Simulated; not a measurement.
## k-point convergence of GW for AlAs (F-43m)

How dense a mesh does GW need for AlAs (F-43m), and how does the time grow?

Program: an electronic-structure code. Level of theory: G0W0 on PBE, plane waves, PAW; PAW set soft_1. Results are calculated unless marked as measured.

### 1. The structure

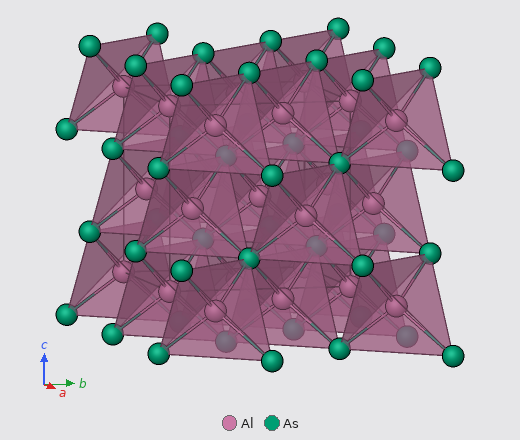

The starting structure, seen slightly off an axis (aluminium pink, arsenic teal). 2×1×1 cells are drawn. This picture shows the conventional cell, with its axes. Some periodic images of atoms are drawn too.

The cell and positions come from the Crystallography Open Database and are kept as given unless a step says otherwise.

### 2. The 4×4×4 mesh

Now the one-shot GW correction: screening in the RPA, then the self-energy of the levels asked for. This step takes PAW set soft_1 files.

input.yaml reads:

```yaml
crystal:
  lattice:
    - [0.0, 2.8304, 2.8304]
    - [2.8304, 0.0, 2.8304]
    - [2.8304, 2.8304, 0.0]
  atoms:
    - { symbol: Al, position: [0.0, 0.0, 0.0] }
    - { symbol: As, position: [0.25, 0.25, 0.25] }
kpoints:
  mp_grid: { grid: [4, 4, 4] }
hamiltonian:
  xc: pbe
  pseudopotentials: { kind: paw, paw: { folder: soft_1 } }
scf:
  occupations: { method: fixed }
gw:
  n_empty_bands: 102
  ecut_chi: 100
  qp_bands: [v2, c2]
  qp_kpoints: band_edges
  screening: { model: contour_deformation }
```

On the command line:

```console
$ dft run input.yaml --threads 3 --pin off --max-ram 92160MiB --backend cuda --events-out ev --progress --plain --runs-dir out --devices 1 --max-vram 13GiB
```

Numbers of over 12 decimals in the logs are rounded to 6 here.

Output:

```text
GPUs: using 1 of 1 available (devices: 1).
Engine: dft, x86_64-unknown-linux-gnu
Pseudopotentials: kind: paw
Pseudopotential: Al, paw, valence charge 3, recommended cutoff 420 eV (normal), soft_1/Al.paw
Pseudopotential: As, paw, valence charge 15, recommended cutoff 420 eV (normal), soft_1/As.paw
Functional definition: PBE
  parameter kappa = 0.804
  parameter beta = 0.066725
  exchange = pbe_x(kappa = kappa, mu = beta*pi^2/3)
  correlation = pbe_c(beta = beta)
device memory: the entry about to start is reckoned to put 0.8 GiB on a device that reports 44.5 GiB free (of which the cap on the GPU budget leaves the run 13.0 GiB)
GPU FFT provider: cuFFT
GPU libraries: cuBLAS 13.8.2, cuFFT 12.4.0, cuSOLVER 12.3.4
Crystal: 2 atoms, lattice volume = 45.350 Å³
Basis set: ecut = 420 eV, 893 PW (Γ)
Bands: 13, of which v1, the nominal top of the filled ones, is band 9 counted from 1 (8 counted from 0)
Symmetry: 24 space group operations
Space group: F-43m (ITA 216), of the structure as read, at distance tolerance 3.6e-5 Å
k-points: 8 of 64 (time reversal used)
Non-local potential: Al, projectors of the file, l = 0: 2, l = 1: 2, l = 2: 1
Non-local potential: As, projectors of the file, l = 0: 2, l = 1: 2, l = 2: 3, l = 3: 1
PAW form: soft (Blöchl's): semilocal exchange-correlation on the pseudo side does not see the compensation charge
PAW one-centre angular grid: Al, 110 points (default); XC on 64 Gauss nodes
PAW one-centre angular grid: As, 590 points (default); XC on 64 Gauss nodes
Initial density: superposition of atomic densities (chi_scale 0.1, normalization cell, long waves kept (reshape's long-wave potential 0.00 eV rms))
Initial wavefunctions: pseudopotential atomic-orbital guess
GPU buffer pool allocated for 19683 grid points (all kernels)
GPU transforms: local potential and band sums: pruned to the plane-wave sphere, on 25×27×27
Functional: x = pbe(κ = 0.804, μ = 0.219515), c = pbe(β = 0.066725)
SCF iter   1: F=—  HF=-5394.641825 eV  |F-HF|=—  |Δ(HF+E_count)|=         —  Δρ=3.79e-2  dr2=7.48e-1  ethr=3.10e-3  ⟨swp⟩=4.4  Hψ=530  notcnv=0  defer=12
preconditioner: auto → none  [insulator: Δε(μ)=1.808 eV  Ē_g=10.031 eV  n_scr=14 (ndim 8)  ℏωp=15.6 eV  f_vac=0.000  ε∞_Penn≈3.4]
SCF iter   2: F=—  HF=-5394.506983 eV  |F-HF|=—  |Δ(HF+E_count)|=   1.35e-1  Δρ=1.74e-2  dr2=1.03e-1  ethr=3.10e-3  ⟨swp⟩=2.1  Hψ=198  notcnv=0  defer=9
SCF iter   3: F=—  HF=-5394.497754 eV  |F-HF|=—  |Δ(HF+E_count)|=   9.23e-3  Δρ=4.40e-3  dr2=9.99e-3  ethr=5.72e-4  ⟨swp⟩=3.0  Hψ=198  notcnv=0  defer=10
SCF iter   4: F=—  HF=-5394.495044 eV  |F-HF|=—  |Δ(HF+E_count)|=   2.71e-3  Δρ=8.69e-4  dr2=1.81e-4  ethr=5.55e-5  ⟨swp⟩=2.1  Hψ=197  notcnv=0  defer=12
SCF iter   5: F=—  HF=-5394.495109 eV  |F-HF|=—  |Δ(HF+E_count)|=   6.53e-5  Δρ=2.09e-4  dr2=8.05e-6  ethr=1.01e-6  ⟨swp⟩=2.1  Hψ=149  notcnv=0  defer=12
SCF iter   6: F=—  HF=-5394.495118 eV  |F-HF|=—  |Δ(HF+E_count)|=   8.20e-6  Δρ=2.47e-5  dr2=1.45e-7  ethr=4.47e-8  ⟨swp⟩=2.4  Hψ=139  notcnv=0
SCF iter   7: F=-5394.495118 eV  HF=-5394.495118 eV  |F-HF|=1.27e-9  |Δ(HF+E_count)|=   2.49e-7  Δρ=1.66e-6  dr2=1.59e-9  ethr=5.56e-10  ⟨swp⟩=4.6  Hψ=473  notcnv=0
SCF 1 converged in 7 iterations: F = -5394.495118 eV  dr2 = 1.59e-9
[...]
device memory: the entry about to start is reckoned to put 1.3 GiB on a device that reports 44.9 GiB free (of which the cap on the GPU budget leaves the run 13.0 GiB)
NSCF: frozen V_eff on 8 k-points
[...]
device memory: the entry about to start is reckoned to put 2.0 GiB on a device that reports 44.0 GiB free (of which the cap on the GPU budget leaves the run 13.0 GiB)
NSCF: frozen V_eff on 8 k-points
G₀W₀ screening: q 1/8
[... further progress lines ...]
device memory: the entry about to start is reckoned to put 0.3 GiB on a device that reports 45.4 GiB free (of which the cap on the GPU budget leaves the run 13.0 GiB)
NSCF: frozen V_eff on 1 k-points
SCF converged after 7 iterations
Free energy (F): -5394.495118 eV
Harris-Foulkes:  -5394.495118 eV  (|F-HF|=1.27e-9)
Internal energy: -5394.495118 eV  (E = F + TS)
E sigma→0 (E₀):  -5394.495118 eV
Fermi energy:    6.149239 eV
--- Per-component energies (eV) ---
  E_band       = -269.766498
  E_kinetic    = 121.427768
  E_local      = -2381.198631  (includes V_loc(G=0)·N_el)
  E_nonlocal   = -383.223455
  E_hartree    = 1296.310002
  E_xc         = -108.461595
  E_vxc        = -103.407073  (∫ρ·V_xc dr)
  E_paw        = -2483.013144  (= ΣΔE_a)
  E_vpaw       = -115.983507  (= ΣTr[D̂ρ^β])
  E_aug_tail   = -0.000005  (compensation charges beyond the density's cutoff)
  E_ewald      = -1456.336059
  E_smearing   = -0.000000  (= −TS)
  E_closure    = 0.000000  (closes the sum)
  Σ components = -5394.495118   (vs F -5394.495118, Δ=0.00e0)
--- Band table (eV; the first three rows and the last of 8) ---
  k-point 0: bands = [... 5 lower, -5.7126, 6.1492, 6.1492, 6.1492, 8.1991, 10.4253, 10.4253, 10.4253]
  k-point 1: bands = [... 5 lower, -5.1349, 2.7612, 5.6700, 5.6700, 8.7571, 11.0479, 11.0479, 12.5997]
  k-point 2: bands = [... 5 lower, -4.2908, 0.5743, 5.3241, 5.3241, 8.2823, 10.8145, 10.8145, 13.8912]
  k-point 7: bands = [... 5 lower, -3.7075, 1.0546, 2.9705, 3.3229, 10.4642, 11.7859, 11.8398, 12.1983]
--- G₀W₀: contour deformation, 7 samples at zero and on the imaginary axis and 2 off it, 64 q-points, 102 empty bands' worth ---
  eigenvalues of the whole cell's RPA ε∞ on this k-mesh (on a slab, of 1 + 4πα/V) = 14.3297, 14.3297, 14.3297; static W/v taken at q = 0 is 0.069785
  bands read: the sum over 111 bands ends inside a degenerate multiplet in 3 slots, whose members it reads at an even weight; the widest, k=0: bands 110 to 112 (counted from 1) at 2/3 each
  gw.qp_kpoints: band_edges: 6 of 8 stored k-points solved, in 1 pass; an edge of the gap read off the rows below is read off those points alone
    valence top: of the k-points left out ik 5 came nearest to being solved in a further pass, in band 9 (counted from 1, as in the quasiparticle table): it holds the edge there only if its correction is more favourable than any solved in that band by at least 0.899 eV; those differ by 0.111 eV
    conduction bottom: of the k-points left out ik 5 came nearest to being solved in a further pass, in band 10 (counted from 1, as in the quasiparticle table): it holds the edge there only if its correction is more favourable than any solved in that band by at least 1.966 eV; those differ by 0.429 eV
    ik  band        ε_KS         Σx   Σc(E_QP)       V_xc       Z   E_QP_lin       E_QP  E_QP is
     0     8      6.1492   -15.9820     1.4805   -13.9400  0.7700     5.5839     5.5877  root
     0     9      6.1492   -15.9820     1.4805   -13.9400  0.7700     5.5839     5.5877  root
     0    10      8.1991    -9.3900    -4.0594   -13.8754  0.7804     8.6274     8.6252  root
     0    11     10.4253    -6.5894    -4.3781   -11.1964  0.7637    10.6551    10.6542  root
     1     8      5.6700   -15.8098     1.5921   -13.6355  0.7663     5.0834     5.0878  root
     1     9      5.6700   -15.8098     1.5921   -13.6355  0.7663     5.0834     5.0878  root
     1    10      8.7571    -7.8597    -4.0576   -12.2037  0.7778     9.0445     9.0434  root
     1    11     11.0479    -6.3397    -4.5501   -11.1055  0.7554    11.2644    11.2636  root
     2     8      5.3241   -15.8576     1.7370   -13.5153  0.7628     4.7136     4.7187  root
     2     9      5.3241   -15.8576     1.7370   -13.5153  0.7628     4.7136     4.7187  root
     2    10      8.2823    -7.8269    -3.9229   -12.0055  0.7810     8.5387     8.5379  root
     2    11     10.8145    -5.7310    -4.4495   -10.3524  0.7632    10.9871    10.9865  root
     3     8      4.8054   -15.4270     1.8400   -12.9588  0.7584     4.1711     4.1773  root
     3     9      4.8054   -15.4270     1.8400   -12.9588  0.7584     4.1711     4.1773  root
[...]
4    11     11.3108    -6.8044    -4.4950   -11.4781  0.7569    11.4899    11.4895  root
     6     8      3.9746   -15.4786     2.1964   -12.6101  0.7472     3.2936     3.3025  root
     6     9      3.9746   -15.4786     2.1964   -12.6101  0.7472     3.2936     3.3025  root
     6    10      7.5705    -5.3767    -3.7330    -9.1070  0.7883     7.5678     7.5678  root
     6    11      8.4336    -6.3917    -3.8033   -10.2951  0.7851     8.5338     8.5337  root
```

Run time: 8 s. Hardware: 1 × NVIDIA H100 80GB HBM3 (shared by 6 runs) with 3 threads of AMD EPYC 7R13 (Zen 3), shared host; peak memory 1 GiB; 5.9 s of CPU time.

This step gave:

```yaml
bands_summed: 111
rpa_eps_infinity_on_this_mesh_eigenvalues: 14.33, 14.33, 14.33
plane_waves_in_the_screening_matrix: 113
q_points_in_the_mesh: 64
g0w0_gap_on_the_mesh: 1.980 eV
k_of_the_valence_top: 0, 0, 0
k_of_the_conduction_bottom: 0, -0.5, -0.5
starting_gap_on_the_mesh: 1.421 eV
z_at_the_valence_top: 0.7700
z_at_the_conduction_bottom: 0.7883
least_direct_g0w0_gap_on_the_computed_points: 3.037 eV
```

The gap on the mesh goes from 1.42 eV to 1.98 eV, a correction of +0.56 eV. Between the two edge states, bare exchange in place of the xc potential would open the gap by 5.77 eV, and correlation takes back 5.21 eV.

### 3. The 6×6×6 mesh

A second mesh at equal bands and cutoff isolates the sampling error.

input.yaml: that of step 2 with these lines changed.

```diff
@@ -9,3 +9,3 @@
 kpoints:
-  mp_grid: { grid: [4, 4, 4] }
+  mp_grid: { grid: [6, 6, 6] }
 hamiltonian:
```

Output:

```text
GPUs: using 1 of 1 available (devices: 1).
[...]
GPU FFT provider: cuFFT
GPU libraries: cuBLAS 13.8.2, cuFFT 12.4.0, cuSOLVER 12.3.4
Crystal: 2 atoms, lattice volume = 45.350 Å³
Basis set: ecut = 420 eV, 893 PW (Γ)
Bands: 13, of which v1, the nominal top of the filled ones, is band 9 counted from 1 (8 counted from 0)
[... 1 set-up line as in the run before ...]
[...]
k-points: 16 of 216 (time reversal used)
[...]
GPU buffer pool allocated for 19683 grid points (all kernels)
[...]
SCF iter   1: F=—  HF=-5394.730708 eV  |F-HF|=—  |Δ(HF+E_count)|=         —  Δρ=3.67e-2  dr2=6.87e-1  ethr=3.10e-3  ⟨swp⟩=4.0  Hψ=1075  notcnv=0  defer=24
[...]
SCF iter   7: F=-5394.599630 eV  HF=-5394.599630 eV  |F-HF|=4.75e-10  |Δ(HF+E_count)|=   1.85e-7  Δρ=1.63e-6  dr2=1.32e-9  ethr=5.56e-10  ⟨swp⟩=4.6  Hψ=893  notcnv=0
SCF 1 converged in 7 iterations: F = -5394.599630 eV  dr2 = 1.32e-9
[...]
0     8      6.1150   -15.7604     1.2617   -13.9383  0.7703     5.5510     5.5545  root
     0     9      6.1150   -15.7604     1.2617   -13.9383  0.7703     5.5510     5.5545  root
     0    10      8.1705    -9.6608    -3.7830   -13.8774  0.7832     8.6061     8.6040  root
     0    11     10.4150    -6.6754    -4.2802   -11.2063  0.7642    10.6667    10.6657  root
     1     8      5.8533   -15.6525     1.3309   -13.7492  0.7680     5.2771     5.2810  root
     1     9      5.8533   -15.6525     1.3309   -13.7492  0.7680     5.2771     5.2810  root
     1    10      8.9453    -8.5108    -3.8966   -12.7489  0.7780     9.2883     9.2868  root
     1    11     10.8499    -6.6583    -4.4215   -11.3340  0.7580    11.1053    11.1041  root
[...]
12     8      3.9487   -15.3626     2.0720   -12.6169  0.7459     3.2665     3.2750  root
    12     9      3.9487   -15.3626     2.0720   -12.6169  0.7459     3.2665     3.2750  root
    12    10      7.5569    -5.5225    -3.5796    -9.1299  0.7895     7.5848     7.5848  root
    12    11      8.4168    -6.5275    -3.6609   -10.3137  0.7861     8.5422     8.5420  root
[key lines of the parts left out:]
SCF converged after 7 iterations
Free energy (F): -5394.599630 eV
Fermi energy:    6.114961 eV
```

Wall time 17 s (1 × NVIDIA H100 80GB HBM3 (shared by 6 runs) with 3 threads); peak memory 1.1 GiB; 18 s of CPU time.

Numbers from this step:

| Quantity | Value |
| --- | --- |
| bands summed | 111 |
| RPA ε∞ on this mesh (eigenvalues) | 10.13, 10.13, 10.13 |
| plane waves in the screening matrix | 113 |
| q-points in the mesh | 216 |
| G0W0 gap on the mesh | 2.030 eV |
| k of the valence top | 0, 0, 0 |
| k of the conduction bottom | 0, -0.5, -0.5 |
| starting gap on the mesh | 1.442 eV |
| Z at the valence top | 0.7703 |
| Z at the conduction bottom | 0.7895 |
| least direct G0W0 gap on the computed points | 3.049 eV |

Against the run with 4×4×4 mesh, 102 empty bands, screening to 100 eV, PAW set soft_1 files, the gap moves by +0.05 eV, while the start moved by +0.02 eV.

### 4. The 8×8×8 mesh

input.yaml: that of step 3 with these lines changed.

```diff
@@ -9,3 +9,3 @@
 kpoints:
-  mp_grid: { grid: [6, 6, 6] }
+  mp_grid: { grid: [8, 8, 8] }
 hamiltonian:
```

Output:

```text
GPUs: using 1 of 1 available (devices: 1).
[...]
GPU FFT provider: cuFFT
GPU libraries: cuBLAS 13.8.2, cuFFT 12.4.0, cuSOLVER 12.3.4
Crystal: 2 atoms, lattice volume = 45.350 Å³
Basis set: ecut = 420 eV, 893 PW (Γ)
Bands: 13, of which v1, the nominal top of the filled ones, is band 9 counted from 1 (8 counted from 0)
[... 1 set-up line as in the run before ...]
[...]
k-points: 29 of 512 (time reversal used)
[...]
1    11     10.6947    -6.7146    -4.3477   -11.3223  0.7605    10.9558    10.9546  root
[...]
28     8      2.9419   -14.8128     2.4590   -11.6616  0.7253     2.2364     2.2497  root
    28     9      3.2974   -14.5279     2.1922   -11.6616  0.7361     2.6125     2.6234  root
    28    10     10.4384    -6.1764    -4.1400   -10.4006  0.7674    10.5227    10.5225  root
    28    11     11.7611    -7.8427    -4.7397   -12.9320  0.7391    12.1134    12.1107  root
[key lines of the parts left out:]
SCF converged after 7 iterations
Free energy (F): -5394.610024 eV
Fermi energy:    6.109804 eV
```

It took 47 s on 1 × NVIDIA H100 80GB HBM3 (shared by 6 runs) with 3 threads; peak memory 1.2 GiB; 67 s of CPU time.

Numbers from this step:

```yaml
bands_summed: 111
rpa_eps_infinity_on_this_mesh_eigenvalues: 9.036, 9.036, 9.036
plane_waves_in_the_screening_matrix: 113
g0w0_gap_on_the_mesh: 2.041 eV
k_of_the_valence_top: 0, 0, 0
k_of_the_conduction_bottom: 0, -0.5, -0.5
starting_gap_on_the_mesh: 1.445 eV
least_direct_g0w0_gap_on_the_computed_points: 3.052 eV
```

Against the run with 6×6×6 mesh, 102 empty bands, screening to 100 eV, PAW set soft_1 files, the gap moves by +0.011 eV.

### 5. The 10×10×10 mesh

input.yaml: that of step 4 with these lines changed.

```diff
@@ -9,3 +9,3 @@
 kpoints:
-  mp_grid: { grid: [8, 8, 8] }
+  mp_grid: { grid: [10, 10, 10] }
 hamiltonian:
```

Output:

```text
GPUs: using 1 of 1 available (devices: 1).
[...]
GPU FFT provider: cuFFT
GPU libraries: cuBLAS 13.8.2, cuFFT 12.4.0, cuSOLVER 12.3.4
Crystal: 2 atoms, lattice volume = 45.350 Å³
Basis set: ecut = 420 eV, 893 PW (Γ)
Bands: 13, of which v1, the nominal top of the filled ones, is band 9 counted from 1 (8 counted from 0)
[... 1 set-up line as in the run before ...]
[...]
k-points: 47 of 1000 (time reversal used)
[...]
1    11     10.6044    -6.7254    -4.3088   -11.2945  0.7620    10.8658    10.8647  root
[...]
34     8      3.8423   -15.0980     1.9735   -12.4865  0.7449     3.1963     3.2044  root
    34     9      4.8237   -15.3023     1.6318   -13.0397  0.7588     4.1871     4.1928  root
    34    10      9.5279    -7.7148    -3.9646   -11.9420  0.7747     9.7913     9.7904  root
    34    11     10.3371    -5.7264    -4.1762   -10.0428  0.7718    10.4775    10.4772  root
[key lines of the parts left out:]
SCF converged after 7 iterations
Free energy (F): -5394.611387 eV
Fermi energy:    6.108899 eV
```

It took 2.3 min on 1 × NVIDIA H100 80GB HBM3 (shared by 6 runs) with 3 threads; peak memory 1.3 GiB; 3.7 min of CPU time.

Numbers from this step:

```yaml
bands_summed: 111
rpa_eps_infinity_on_this_mesh_eigenvalues: 8.718, 8.718, 8.718
plane_waves_in_the_screening_matrix: 113
g0w0_gap_on_the_mesh: 2.044 eV
k_of_the_valence_top: 0, 0, 0
k_of_the_conduction_bottom: 0, -0.5, -0.5
starting_gap_on_the_mesh: 1.446 eV
least_direct_g0w0_gap_on_the_computed_points: 3.051 eV
```

Against the run with 8×8×8 mesh, 102 empty bands, screening to 100 eV, PAW set soft_1 files, the gap moves by +0.003 eV.

### 6. The meshes together

Times are wall times on 1 × NVIDIA H100 80GB HBM3 (shared by 6 runs) with 3 threads of AMD EPYC 7R13 (Zen 3), shared host, good to a factor of about two.

```tsv
mesh	points	irreducible	start (eV)	G0W0 (eV)	shift (eV)	RPA ε∞ (mean)	time
4×4×4	64	8	1.421	1.980	+0.559	14.33	8 s
6×6×6	216	16	1.442	2.030	+0.588	10.13	17 s
8×8×8	512	29	1.445	2.041	+0.596	9.04	47 s
10×10×10	1000	47	1.446	2.044	+0.598	8.72	2.3 min
```

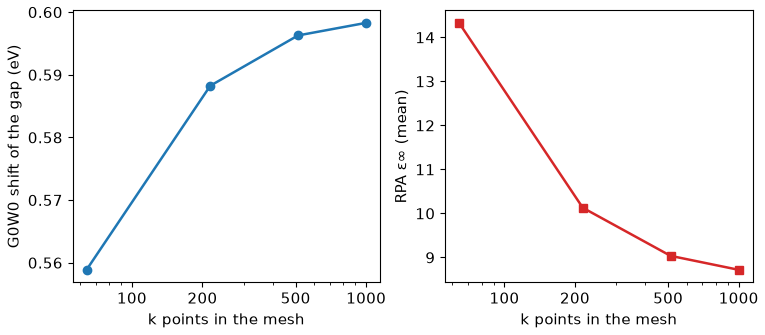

Shift and screening against the mesh.

### 7. What came out

- 4×4×4: 1.980 eV (shift +0.559)
- 6×6×6: 2.030 eV (shift +0.588)
- 8×8×8: 2.041 eV (shift +0.596)
- 10×10×10: 2.044 eV (shift +0.598)
- settings: PBE start, 102 empty bands, 100 eV

In words: The shift is +0.56 eV on 4×4×4 and +0.60 eV on 10×10×10; the last step moves it by +0.002 eV. The RPA ε∞ (mean) ranges from 8.72 to 14.33 and ends at 8.72; the coarsest mesh overstates it. From 64 to 1000 points the time grows 17-fold. Bands and cutoff are modest here, so the values stand off the basis limit. The many-body steps are scalar-relativistic: spin-orbit coupling is not in them.

[Paths, hosts, dates, memory and timing lines, banners, echoed tables and standing remarks are left out of the program output.]

[Logs are printed without paths, hosts, clocks, repeated set-up lines and the standing remarks that a program may print on its own settings, such as how far it seeks lower states.]

[Runs of the session that timed out or met a known fault of the program may be left out.]

[Cells called generated may have been cut or substituted from an entry of the Crystallography Open Database or the Materials Project.]

[Hosts, paths, dates, database ids (printed as entryN), source tags and the programs' standing remarks are cut or masked in the printed files.]
